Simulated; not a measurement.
# Single-point calculation of C$_{4}$H$_{12}$Si

System: C$_{4}$H$_{12}$Si.
Method: RKS PBE0-D4/def2-TZVPP.

The geometry is a transition state. The reaction was set up to form Si1–C6 and C2–C7 and to break Si1–C2 (atoms counted from 1 in the order of the input); sticks are drawn by distance alone. The geometry comes from this level: PBE0-D4/def2-TZVP.

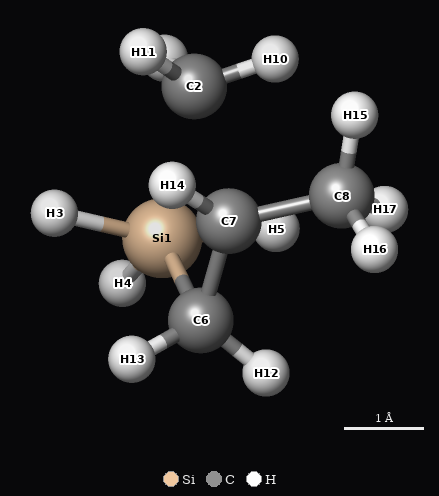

Figure 1. The input geometry (ball-and-stick view, seen at a tilt; atoms are numbered from 1 in the order of the input).

Summary

| quantity | value |
| --- | --- |
| outcome | converged |
| total energy | −12211.4172 eV |
| mean-field energy | −12211.0885 eV |
| dispersion energy | −0.3287 eV |
| SCF solution under orbital rotations | stable |
| HOMO | −6.22 eV |
| LUMO | −1.40 eV |
| hardware | 8 threads of Arm Neoverse V1, 23 GiB of memory available, shared host |
| wall time | 3.2 s (CPU time 22 s) |
| peak memory | 1 GiB |

Input
```yaml
crystal:
  periodic: [false, false, false]
  atoms:
    - {symbol: Si, position_ang: [-0.323910, -0.972738, 1.173306]}
    - {symbol: C, position_ang: [0.730948, 0.868000, 1.129699]}
    - {symbol: H, position_ang: [1.081974, -1.505458, 1.351937]}
    - {symbol: H, position_ang: [-0.954391, -1.860994, 2.232892]}
    - {symbol: H, position_ang: [-1.515029, -0.036326, 1.048931]}
    - {symbol: C, position_ang: [-0.306557, -1.341171, -0.742618]}
    - {symbol: C, position_ang: [0.359692, -0.074624, -0.863013]}
    - {symbol: C, position_ang: [-0.378968, 1.073184, -1.441276]}
    - {symbol: H, position_ang: [0.639452, 0.823595, 2.225093]}
    - {symbol: H, position_ang: [0.218901, 1.776131, 0.823015]}
    - {symbol: H, position_ang: [1.799493, 0.891456, 0.923740]}
    - {symbol: H, position_ang: [-1.316483, -1.380840, -1.139709]}
    - {symbol: H, position_ang: [0.289330, -2.224116, -0.945230]}
    - {symbol: H, position_ang: [1.437253, -0.090758, -0.967669]}
    - {symbol: H, position_ang: [0.171389, 2.011530, -1.375037]}
    - {symbol: H, position_ang: [-0.586702, 0.864665, -2.496422]}
    - {symbol: H, position_ang: [-1.346391, 1.178362, -0.937739]}
basis:
  gaussian: {orbitals: def2-TZVPP}
hamiltonian: {xc: pbe0, dispersion: d4}
output: {orbitals: {seedname: orbitals}}
```

Launched with:
```bash
dft run in.yaml --threads 8 --pin off --events-out ev --progress --plain --max-ram 19148MiB
```

What the program printed
```
Functional definition: PBE0
  name "PBE0"
  cite "Adamo & Barone, J. Chem. Phys. 110, 6158 (1999) doi:10.1063/1.478522"
  cite "Perdew, Burke & Ernzerhof, Phys. Rev. Lett. 77, 3865 (1996) doi:10.1103/PhysRevLett.77.3865"
  parent pbe
  parameter a = 0.25
  parameter kappa = 0.804
  parameter beta = 0.06672455060314922
  exchange = (1 - a)*pbe_x(kappa = kappa, mu = beta*pi^2/3) + a*exact_x
  correlation = pbe_c(beta = beta)
1719 factors; their error is unknown
mean field evaluation 1: about -12200.3685 eV, gradient 6.8e1 eV
mean field evaluation 2: about -12193.5757 eV, gradient 8.2e1 eV
mean field evaluation 4: about -12211.0014 eV, gradient 6.1e0 eV
mean field evaluation 8: about -12211.0924 eV, gradient 1.8e-1 eV
mean field evaluation 16: about -12211.0885 eV, gradient 3.0e-4 eV
mean field -12211.08850844 eV, -448.7492257122 hartree, gradient 8.0e-5 eV, S^2 0.000000; 0 other end points of the search recorded, 0 dependent functions left out
reference -12211.08854400 eV, -448.7492270190 hartree; 25, 25 occupied and 309, 309 virtual orbitals, 1719 factors
Total energy: -12211.41722987 eV, -448.7613060017 hartree
```

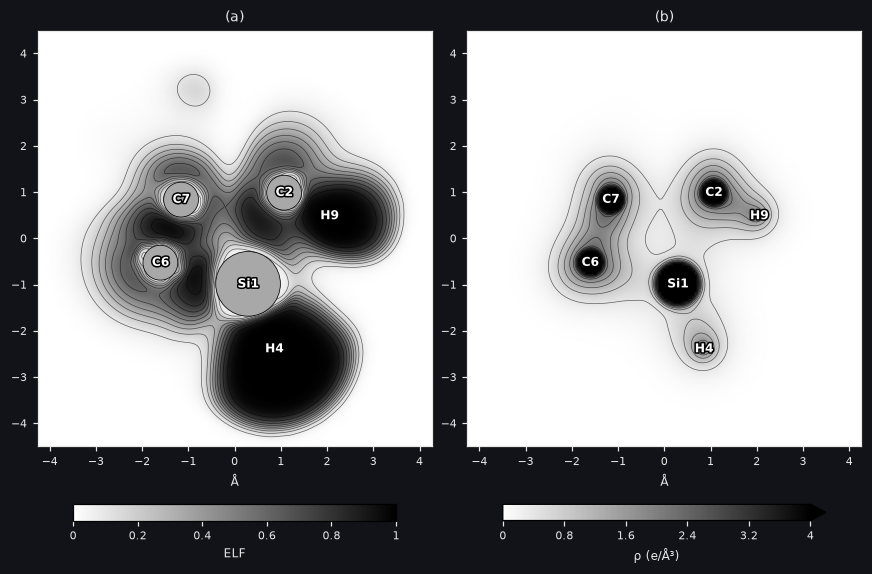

Figure 2. (a) ELF; (b) total electron density on the plane of atoms Si1, C6 and C7. Grey discs, where drawn, cover atomic cores. Atoms in the plane: Si, C and H. Si–H (1.52 Å): ρ is about 0.77 e/Å³ halfway; the ELF climbs to about 1 towards the hydrogen.

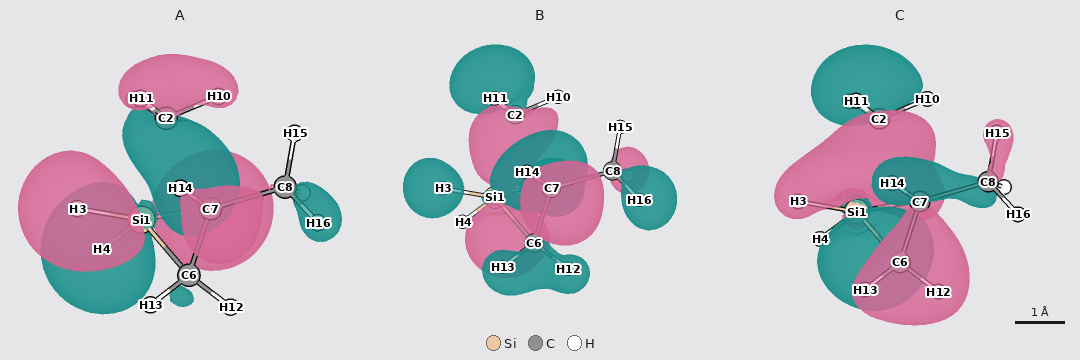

Figure 3. Three frontier orbitals at ±0.08 Å⁻³ᐟ² (teal and pink are the two phases). C is the HOMO−1 (−7.86 eV). Its weight (Hirshfeld) is mainly on C6 (30 %), Si1 (20 %) and C2 (20 %). A is the HOMO (−6.22 eV). It lies mainly on Si1 (20 %), H4 (20 %), H3 (15 %), H5 (15 %) and C2 (10 %). B is the LUMO (−1.40 eV). By Hirshfeld shares it lies mainly on C7 (30 %), C2 (15 %), Si1 (15 %) and C6 (10 %). The HOMO–LUMO gap is 4.82 eV between the orbital energies.

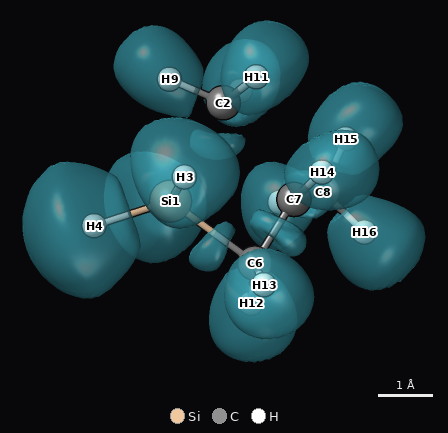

Figure 4. Isosurface of the electron localisation function at 0.8 (cyan), seen at a tilt. Only the valence region is drawn (cores and ρ < 0.01 e/Å³ removed). Along the contacts the grid gives the following. C2···Si1 (2.12 Å): the ELF peaks at about 0.85 between the atoms.

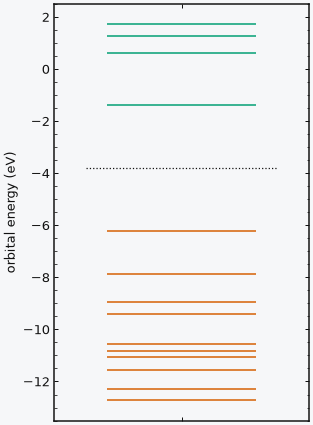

Figure 5. Orbital energies near the frontier; the dotted line parts filled from empty levels, and levels within 0.02 eV of each other stand side by side. Highest filled −6.22 eV, lowest empty −1.40 eV, 4.82 eV apart.
